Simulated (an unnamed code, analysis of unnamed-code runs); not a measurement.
**Local vibrational mode of the N-H pair in ZnSe (r2SCAN)**

Aim: the local vibrational mode of the N-H pair in ZnSe, to be set beside the measurement. Set-up: r2SCAN, 64-site cell, r2SCAN lattice, 500 eV, k: the single point 1/4 1/4 1/4, anharmonic cut along the mode. The model is a cell of 64 host atoms with N put on another atom's site and H put in between. The frequencies come from force constants among the defect atom and its neighbours, with the masses of the isotopes named. A meta-GGA costs about twice a GGA and mends lattice constants and part of the gap.

What was measured. N-H stretch, 1H: 3194 cm⁻¹ at 9 K, by FTIR absorption and Raman spectroscopy (quoted in “Hydrogen in Compound Semiconductors”, 1993, E.E. Haller, quoting earlier work). N-H wag, 1H: 783 cm⁻¹ at 9 K, by FTIR absorption and Raman spectroscopy (quoted in “Hydrogen in Compound Semiconductors”, 1993, E.E. Haller, quoting earlier work).

Program: the unnamed code. Level of theory: plane-wave PAW DFT, r2SCAN; relaxation of all atoms of a defect supercell. Results are calculated unless marked as measured.

### 1. The structure

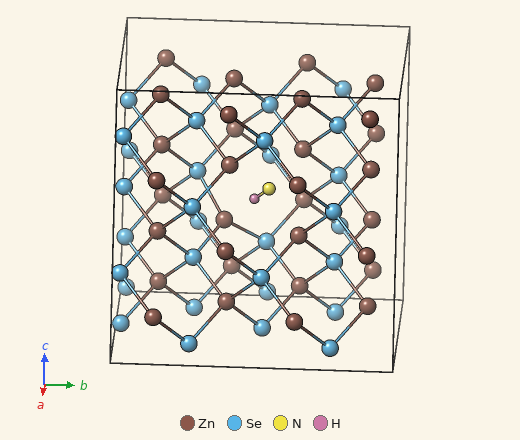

The cell as given, slightly off an axis (zinc brown, selenium blue, nitrogen yellow, hydrogen pink). Bonds to atoms that aren't drawn are left out.

The cell holds 65 atoms: 32 Zn, 31 Se, 1 N and 1 H. Cell: a = 11.332 Å, b = 11.332 Å, c = 11.332 Å, α = 90.0°, β = 90.0°, γ = 90.0°. It derives from ZnSe (space group F-43m). Nearest the centre at fractional (0.355, 0.355, 0.605): H65 at 0.39 Å, N16 at 0.64 Å, Zn12 at 2.51 Å, Zn57 at 2.61 Å, Zn42 at 2.61 Å, Zn27 at 2.61 Å, Se6 at 3.69 Å, Se7 at 3.69 Å.

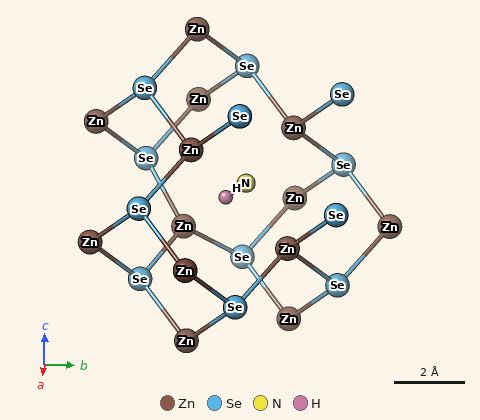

The atoms within 5 Å of the centre.

The host's primitive cell comes from a first run (plane-wave PAW DFT, r2SCAN; relaxation of the host's cell and atoms): vectors of 4.006, 4.006 and 4.006 Å. That is 22.74 Å³ an atom, 0.1 % under the diffraction cell's volume. The supercell is built on it.

### 2. Relaxation, charge 0

Every later number rests on the structure around the defect, so the atoms are relaxed at the host's lattice first.

File relax/input.yaml:

```yaml
relax:
  f_tol: 0.01
  max_steps: 80
  random_displacement: { amplitude: 0.02, seed: 294 }
crystal:
  lattice:
    - [11.33171349, 0.0, 0.0]
    - [0.0, 0.0, -11.33171349]
    - [0.0, 11.33171349, 0.0]
  atoms:
    - { symbol: Zn, position: [0.0, 0.0, 0.0] }
    - { symbol: Zn, position: [0.0, 0.25, 0.25] }
    - { symbol: Zn, position: [0.25, 0.0, 0.25] }
    - { symbol: Zn, position: [0.25, 0.25, 0.0] }
    - { symbol: Se, position: [0.125, 0.125, 0.125] }
    - { symbol: Se, position: [0.125, 0.375, 0.375] }
    - { symbol: Se, position: [0.375, 0.125, 0.375] }
    - { symbol: Se, position: [0.375, 0.375, 0.125] }
    - { symbol: Zn, position: [0.0, 0.0, 0.5] }
    - { symbol: Zn, position: [0.0, 0.25, 0.75] }
    - { symbol: Zn, position: [0.25, 0.0, 0.75] }
    - { symbol: Zn, position: [0.227073194, 0.227073194, 0.477073194] }
    - { symbol: Se, position: [0.125, 0.125, 0.625] }
    - { symbol: Se, position: [0.125, 0.375, 0.875] }
    - { symbol: Se, position: [0.375, 0.125, 0.875] }
    - { symbol: "N", position: [0.387734173, 0.387734173, 0.637734173] }
    - { symbol: Zn, position: [0.0, 0.5, 0.0] }
    - { symbol: Zn, position: [0.0, 0.75, 0.25] }
    - { symbol: Zn, position: [0.25, 0.5, 0.25] }
    - { symbol: Zn, position: [0.25, 0.75, 0.0] }
    - { symbol: Se, position: [0.125, 0.625, 0.125] }
    - { symbol: Se, position: [0.125, 0.875, 0.375] }
    - { symbol: Se, position: [0.375, 0.625, 0.375] }
    - { symbol: Se, position: [0.375, 0.875, 0.125] }
    - { symbol: Zn, position: [0.0, 0.5, 0.5] }
    - { symbol: Zn, position: [0.0, 0.75, 0.75] }
    - { symbol: Zn, position: [0.25, 0.5, 0.75] }
    - { symbol: Zn, position: [0.25, 0.75, 0.5] }
    - { symbol: Se, position: [0.125, 0.625, 0.625] }
    - { symbol: Se, position: [0.125, 0.875, 0.875] }
    - { symbol: Se, position: [0.375, 0.625, 0.875] }
    - { symbol: Se, position: [0.375, 0.875, 0.625] }
    - { symbol: Zn, position: [0.5, 0.0, 0.0] }
    - { symbol: Zn, position: [0.5, 0.25, 0.25] }
    - { symbol: Zn, position: [0.75, 0.0, 0.25] }
    - { symbol: Zn, position: [0.75, 0.25, 0.0] }
    - { symbol: Se, position: [0.625, 0.125, 0.125] }
    - { symbol: Se, position: [0.625, 0.375, 0.375] }
    - { symbol: Se, position: [0.875, 0.125, 0.375] }
    - { symbol: Se, position: [0.875, 0.375, 0.125] }
    - { symbol: Zn, position: [0.5, 0.0, 0.5] }
    - { symbol: Zn, position: [0.5, 0.25, 0.75] }
    - { symbol: Zn, position: [0.75, 0.0, 0.75] }
    - { symbol: Zn, position: [0.75, 0.25, 0.5] }
    - { symbol: Se, position: [0.625, 0.125, 0.625] }
    - { symbol: Se, position: [0.625, 0.375, 0.875] }
    - { symbol: Se, position: [0.875, 0.125, 0.875] }
    - { symbol: Se, position: [0.875, 0.375, 0.625] }
    - { symbol: Zn, position: [0.5, 0.5, 0.0] }
    - { symbol: Zn, position: [0.5, 0.75, 0.25] }
    - { symbol: Zn, position: [0.75, 0.5, 0.25] }
    - { symbol: Zn, position: [0.75, 0.75, 0.0] }
    - { symbol: Se, position: [0.625, 0.625, 0.125] }
    - { symbol: Se, position: [0.625, 0.875, 0.375] }
    - { symbol: Se, position: [0.875, 0.625, 0.375] }
    - { symbol: Se, position: [0.875, 0.875, 0.125] }
    - { symbol: Zn, position: [0.5, 0.5, 0.5] }
    - { symbol: Zn, position: [0.5, 0.75, 0.75] }
    - { symbol: Zn, position: [0.75, 0.5, 0.75] }
    - { symbol: Zn, position: [0.75, 0.75, 0.5] }
    - { symbol: Se, position: [0.625, 0.625, 0.625] }
    - { symbol: Se, position: [0.625, 0.875, 0.875] }
    - { symbol: Se, position: [0.875, 0.625, 0.875] }
    - { symbol: Se, position: [0.875, 0.875, 0.625] }
    - { symbol: H, position: [0.335271, 0.335271, 0.585271] }
basis:
  ecutwfc: 500
  xc_grid: 2
hamiltonian:
  xc: r2scan
kpoints:
  mp_grid: { grid: [1, 1, 1], shift: [0.25, 0.25, 0.25] }
scf:
  occupations: { method: fermi_dirac, width: 0.01 }
  max_iter: 120
output:
  forces: true
checkpoint:
  write: "../relax.run"
  compress: false
  write_wavefunctions: true
  write_every: 100000
```

The run is started by

```bash
> dft run input.yaml --threads 32 --pin off --max-ram 84787MiB --backend cuda --events-out ev --progress --plain --runs-dir out --max-vram 78GiB
```

The log of the run:

```text
Engine: dft, aarch64-unknown-linux-gnu
[...]
Pseudopotential: Zn, paw, valence charge 12, recommended cutoff 500 eV (meta_gga), Zn.paw
Pseudopotential: Se, paw, valence charge 16, recommended cutoff 500 eV (meta_gga), Se.paw
Pseudopotential: N, paw, valence charge 5, recommended cutoff 500 eV (meta_gga), N.paw
Pseudopotential: H, paw, valence charge 1, recommended cutoff 500 eV (meta_gga), H.paw
Functional definition: r2SCAN
[...]
Crystal: 65 atoms, lattice volume = 1455.080 Å³
Basis set: ecut = 500 eV, 37073 PW (Γ), exchange–correlation on 180×180×180 points (8 copies of the dense FFT grid, shifted against one another)
Bands: 532, of which v1, the nominal top of the filled ones, is band 443 counted from 1 (442 counted from 0)
[...]
k-points: 1
[...]
Functional: x = r2scan, c = r2scan; τ floored in thin density (d = 2e-4 eV/Å³)
[...]
relax step   8: F+E_penalty+E_count = -276696.86259850 eV  Δ(F+E_penalty+E_count) = -3.865e-8 eV  max|allowed force component| = 4.781e-3 eV/Å  Δτ_max = 0.0000 Å  (2 SCF iters, accepted)
[...]
SCF iter   1: F=—  HF=-276696.862598 eV  |Δ(HF+E_count)|=         —  Δρ=1.37e-6  dr2=3.77e-8  dr2_τ=6.60e-10  Hψ=1764
SCF iter   2: F=-276696.862599 eV  HF=-276696.862599 eV  |Δ(HF+E_count)|=   7.68e-9  Δρ=8.87e-7  dr2=1.76e-8  dr2_τ=2.33e-10  Hψ=1386
SCF 9 converged in 2 iterations: F = -276696.862599 eV  dr2 = 1.76e-8
[...]
SCF converged after 2 iterations
Free energy (F): -276696.862599 eV
[...]
Fermi energy:    7.588652 eV
--- Per-component energies (eV) ---
[...]
--- Forces (eV/Å), atoms counted from 1 ---
[...]
--- Band table (eV) ---
[...]
--- Relaxed structure (8 steps of the walk, 8 accepted, 0 SCFs on fresh bases) ---
[...]
```

The job ended after 11 s (1 × NVIDIA GB200 with 32 threads of Arm Neoverse V2, shared host; peak memory 2.5 GiB; 34 s of CPU time).

Step by step:

| step | energy less that of the first step (eV) | largest force component (eV/Å) |
| --- | --- | --- |
| 1 | 0.0000 | 1.4791 |
| 2 | -1.2084 | 1.0954 |
| 3 | -1.7324 | 0.2812 |
| 4 | -1.7834 | 0.4900 |
| 5 | -1.8014 | 0.0554 |
| 6 | -1.8040 | 0.0533 |
| 7 | -1.8042 | 0.0048 |
| 8 | -1.8042 | 0.0048 |

The atoms that moved most (Å, from the sites as typed, ahead of the random displacement, the mean shift of all atoms taken out):

| atom | dx | dy | dz | length |
| --- | --- | --- | --- | --- |
| Zn57 | -0.158 | 0.318 | 0.158 | 0.389 |
| Zn27 | 0.318 | -0.158 | 0.158 | 0.389 |
| Zn42 | -0.158 | -0.158 | -0.318 | 0.389 |
| Zn12 | -0.125 | -0.125 | 0.125 | 0.216 |
| Se45 | -0.071 | 0.030 | -0.080 | 0.111 |
| Se15 | 0.030 | -0.071 | -0.080 | 0.111 |
| Se23 | 0.030 | 0.080 | 0.071 | 0.111 |
| Se38 | -0.071 | 0.080 | -0.030 | 0.111 |

Neighbours of the ideal centre at the end:

| atom | distance (Å) |
| --- | --- |
| H65 | 0.300 |
| N16 | 0.725 |
| Zn42 | 2.272 |
| Zn27 | 2.272 |
| Zn57 | 2.275 |
| Zn12 | 2.729 |
| Se13 | 3.748 |
| Se7 | 3.750 |
| Se6 | 3.751 |

Neighbours of the added atoms: H65: N16 1.02, Zn12 2.43, Zn42 2.45 Å.

This step gave:

- free energy: -276696.8626 eV

The relaxation ends 28 meV an atom lower than the displaced start, with a largest force component of 0.0048 eV/Å.

### 3. Local vibrational modes

A local mode lives on the defect and the atoms next to it, so only the sites listed in the input are displaced, which costs far fewer SCF runs than the whole cell would.

This step: plane-wave PAW DFT, r2SCAN; finite-displacement force constants among the atoms nearest to a defect, the others at rest.

File modes/input.yaml:

```yaml
crystal:
  lattice:
    - [11.33171349, 0.0, 0.0]
    - [0.0, 0.0, -11.33171349]
    - [0.0, 11.33171349, 0.0]
  atoms:
    - { symbol: Zn, position: [-7.454e-06, 5.6041e-05, -0.001162741] }
    - { symbol: Zn, position: [-0.004243957, 0.250082733, 0.245510745] }
    - { symbol: Zn, position: [0.250013775, -0.004181734, 0.245505828] }
    - { symbol: Zn, position: [0.249769809, 0.249841376, -0.003161925] }
    - { symbol: Se, position: [0.125025519, 0.12509272, 0.123764064] }
    - { symbol: Se, position: [0.121731676, 0.377244896, 0.371486349] }
    - { symbol: Se, position: [0.377180058, 0.121788218, 0.371477939] }
    - { symbol: Se, position: [0.375059738, 0.375127758, 0.123114137] }
    - { symbol: Zn, position: [-0.004237767, -0.004182406, 0.499780986] }
    - { symbol: Zn, position: [-8.4056e-05, 0.25524089, 0.751662145] }
    - { symbol: Zn, position: [0.255173569, -1.8916e-05, 0.751655758] }
    - { symbol: Zn, position: [0.216161842, 0.216222425, 0.465902628] }
    - { symbol: Se, position: [0.121735005, 0.121803142, 0.626927418] }
    - { symbol: Se, position: [0.13216167, 0.377807754, 0.868611789] }
    - { symbol: Se, position: [0.377742871, 0.132226262, 0.868611528] }
    - { symbol: "N", position: [0.39213345, 0.392178116, 0.641908345] }
    - { symbol: Zn, position: [0.004423689, 0.498907804, -0.00296602] }
    - { symbol: Zn, position: [-2.6e-06, 0.749147646, 0.249751222] }
    - { symbol: Zn, position: [0.2551761, 0.501984532, 0.249685796] }
    - { symbol: Zn, position: [0.250336463, 0.748212086, -0.002102465] }
    - { symbol: Se, position: [0.126143906, 0.624126819, 0.125216658] }
    - { symbol: Se, position: [0.125027343, 0.874077859, 0.374782846] }
    - { symbol: Se, position: [0.377744336, 0.618924134, 0.381918666] }
    - { symbol: Se, position: [0.37668371, 0.872943216, 0.122620176] }
    - { symbol: Zn, position: [-7.7117e-05, 0.501978204, 0.50492595] }
    - { symbol: Zn, position: [0.004423821, 0.74734657, 0.748594305] }
    - { symbol: Zn, position: [0.278178612, 0.486222983, 0.735906722] }
    - { symbol: Zn, position: [0.249774684, 0.747150092, 0.499524062] }
    - { symbol: Se, position: [0.132160679, 0.618925461, 0.627498622] }
    - { symbol: Se, position: [0.126142296, 0.87552938, 0.873813783] }
    - { symbol: Se, position: [0.376665544, 0.623839011, 0.873528235] }
    - { symbol: Se, position: [0.37506279, 0.873416468, 0.624814009] }
    - { symbol: Zn, position: [0.49884368, 0.004489515, -0.002970155] }
    - { symbol: Zn, position: [0.501910778, 0.255237135, 0.249676898] }
    - { symbol: Zn, position: [0.749085576, 5.6381e-05, 0.249746654] }
    - { symbol: Zn, position: [0.748145899, 0.250400845, -0.002105527] }
    - { symbol: Se, position: [0.624064741, 0.126208669, 0.125215331] }
    - { symbol: Se, position: [0.618858446, 0.377806135, 0.381915141] }
    - { symbol: Se, position: [0.874012139, 0.125091392, 0.374783808] }
    - { symbol: Se, position: [0.872873733, 0.376746278, 0.122624512] }
    - { symbol: Zn, position: [0.501910274, -1.8929e-05, 0.504924153] }
    - { symbol: Zn, position: [0.486163841, 0.278244825, 0.735934678] }
    - { symbol: Zn, position: [0.747282482, 0.004487775, 0.748598155] }
    - { symbol: Zn, position: [0.74708498, 0.249836793, 0.49952858] }
    - { symbol: Se, position: [0.618854896, 0.132227244, 0.62749685] }
    - { symbol: Se, position: [0.623777274, 0.376735189, 0.873532114] }
    - { symbol: Se, position: [0.875464031, 0.126206324, 0.873813212] }
    - { symbol: Se, position: [0.873353662, 0.375129083, 0.624812792] }
    - { symbol: Zn, position: [0.502292093, 0.502365442, 0.000477629] }
    - { symbol: Zn, position: [0.498836224, 0.747352264, 0.25417335] }
    - { symbol: Zn, position: [0.747285389, 0.498902404, 0.254175738] }
    - { symbol: Zn, position: [0.75059301, 0.750653316, 0.000344574] }
    - { symbol: Se, position: [0.625787274, 0.625854672, 0.126977395] }
    - { symbol: Se, position: [0.624064738, 0.875526274, 0.375894232] }
    - { symbol: Se, position: [0.875461658, 0.624126801, 0.375895461] }
    - { symbol: Se, position: [0.875359502, 0.875421229, 0.125112983] }
    - { symbol: Zn, position: [0.486139647, 0.48620228, 0.52794959] }
    - { symbol: Zn, position: [0.502298469, 0.750782881, 0.752048605] }
    - { symbol: Zn, position: [0.75071549, 0.502369211, 0.752045028] }
    - { symbol: Zn, position: [0.748146467, 0.748207711, 0.500095614] }
    - { symbol: Se, position: [0.62376688, 0.623833276, 0.626413446] }
    - { symbol: Se, position: [0.62578948, 0.877284355, 0.875542642] }
    - { symbol: Se, position: [0.877220544, 0.625853317, 0.8755415] }
    - { symbol: Se, position: [0.872868556, 0.87294109, 0.626438357] }
    - { symbol: H, position: [0.339908754, 0.339939331, 0.589702294] }
basis:
  ecutwfc: 500
  xc_grid: 2
hamiltonian:
  xc: r2scan
kpoints:
  mp_grid: { grid: [1, 1, 1], shift: [0.25, 0.25, 0.25] }
scf:
  occupations: { method: fermi_dirac, width: 0.01 }
  max_iter: 120
output: {}
checkpoint:
  read: "../relax.run"
phonons:
  supercell: [1, 1, 1]
  displaced_sites: [11, 15, 26, 41, 64]
```

The log of the run:

```text
Warning: basis.xc_grid 2: finite-displacement phonons take 5 at the least, and a number is run as typed, so the frequencies can be off [figures from the program's tests cut]
[...]
Crystal: 65 atoms, lattice volume = 1455.080 Å³
Basis set: ecut = 500 eV, 37073 PW (Γ), exchange–correlation on 180×180×180 points (8 copies of the dense FFT grid, shifted against one another)
Bands: 532, of which v1, the nominal top of the filled ones, is band 443 counted from 1 (442 counted from 0)
[...]
k-points: 1
[...]
SCF 10 converged in 5 iterations: F = -276696.862570 eV  dr2 = 2.36e-12
[...]
SCF 25 converged in 10 iterations: F = -276696.862512 eV  dr2 = 1.01e-12
[...]
SCF 32 converged in 5 iterations: F = -276696.862584 eV  dr2 = 2.18e-12
SCF converged after 2 iterations
[...]
force constants formed among 5 of 65 sites (Zn 11, N 15, Zn 26, Zn 41, H 64); the other 60 at rest. The modes move the named sites alone.
  the frequencies, the zero-point energy and the sums are of the block with the acoustic sum rule laid on its rows. Row sums over every site: 1.3e-2 eV/Å² at the most
  transpose residual: 1.6e-4 eV/Å²
  largest component of a force at the reference: 4.8e-3 eV/Å on a named site, 4.7e-3 eV/Å on a site at rest
  frequencies among the named sites at Γ of the cell (cm⁻¹): 90.68 109.71 127.38 128.07 138.20 139.60 177.57 197.88 197.89 378.54 500.90 515.04 810.49 811.74 3360.06
  unstable modes among the named sites: 0
  frequencies as built, with no sum rule (cm⁻¹): 90.84 109.54 127.19 127.93 138.12 139.53 177.52 197.95 197.98 378.54 500.91 514.94 810.57 811.76 3360.10
  zero-point energy: 0.476332 eV/cell   skipped modes (ω ≤ 0): 0
  not written: the harmonic force-constant file, the file of eigenvectors (these modes' are written with the force constants), the density of states and the dispersion, which are of every site
[...]
[key lines of the parts left out:]
Free energy (F): -276696.862599 eV
Fermi energy:    7.588653 eV
```

Elapsed: 21 s, on 1 × NVIDIA GB200 with 32 threads; peak memory 3.2 GiB.

Read from the output:

* free energy: -276696.8626 eV

The modes with the largest weight on the probed atoms (the light atom of a pair), for the masses of each isotope. Modes of the displaced atoms (local only where they lie over the host's phonons):

| isotopes | mode (cm⁻¹) | share of the defect atoms |
| --- | --- | --- |
| H | 3360 | 0.936 |
| H | 811.8 | 0.895 |
| H | 810.6 | 0.897 |
| D | 2453 | 0.877 |
| D | 624.3 | 0.533 |
| D | 621.8 | 0.553 |

(Part 1 of 2 ends here.)

[Logs are printed without paths, hosts, clocks, repeated set-up lines and the standing remarks that a program may print on its own settings, such as how far it seeks lower states.]

[Hosts, paths, dates, database ids (printed as entryN), source tags and the programs' standing remarks are cut or masked in the printed files.]

[For some hosts the program warned that the k-mesh of the response run may be too coarse for force constants and the static dielectric constant; such warnings are not shown here.]
